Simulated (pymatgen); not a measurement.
# Ag₂BiO₃: X-ray and neutron lines compared

Ag₂BiO₃ (space group Pnna, No. 52); a = 5.975 Å, b = 6.311 Å and c = 9.563 Å. Both patterns were computed from this one structure by kinematic theory, for Mo Kα radiation (0.7107 Å) and neutrons of 1 Å (nuclear scattering alone). The axis d doesn’t depend on the wavelength, so lines of the same planes stand at the same place.

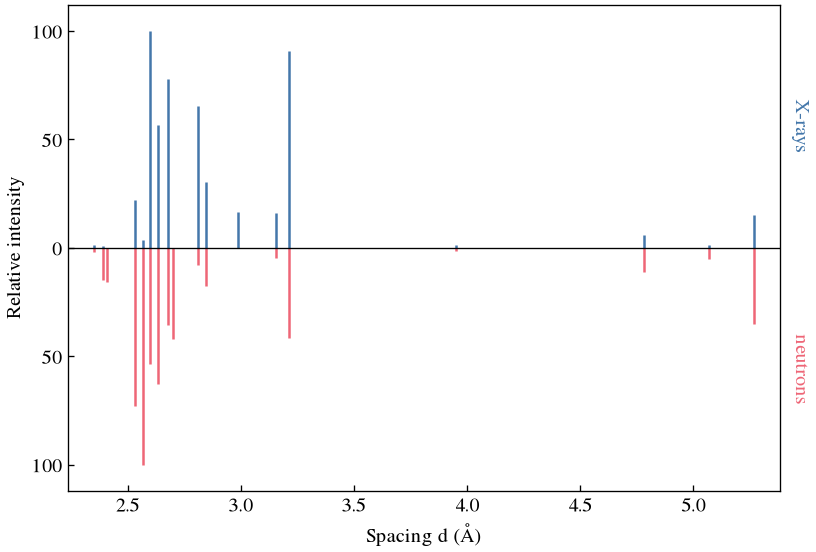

In the range that both cover, (211) (d = 2.599 Å) is the strongest line with X-rays and (113) (d = 2.569 Å) with neutrons. (113) goes from 4 % with X-rays to 100 % with neutrons. (103) goes from 65 % with X-rays to 8 % with neutrons. X-rays scatter from electrons, so Bi with 83 of them outweighs O with 8, and the atoms' scattering falls off towards small d. Neutrons scatter from nuclei, without such a fall-off, and with scattering lengths that have nothing to do with the number of electrons: 8.5 fm for Bi, 5.9 fm for Ag and 5.8 fm for O. The X-ray pattern was computed with B factors of 0.5 to 1.1 Å², the neutron pattern with the atoms at rest. Both patterns are scaled to their strongest line in the range shown; lines under about 1 % are missing.

What the underlying runs cost (pymatgen, Ag2BiO3), all on 1 thread of Arm Neoverse N1, shared host:

| run | wall time |
| --- | --- |
| X-ray powder pattern | 2.8 s |
| neutron powder pattern | 2.3 s |
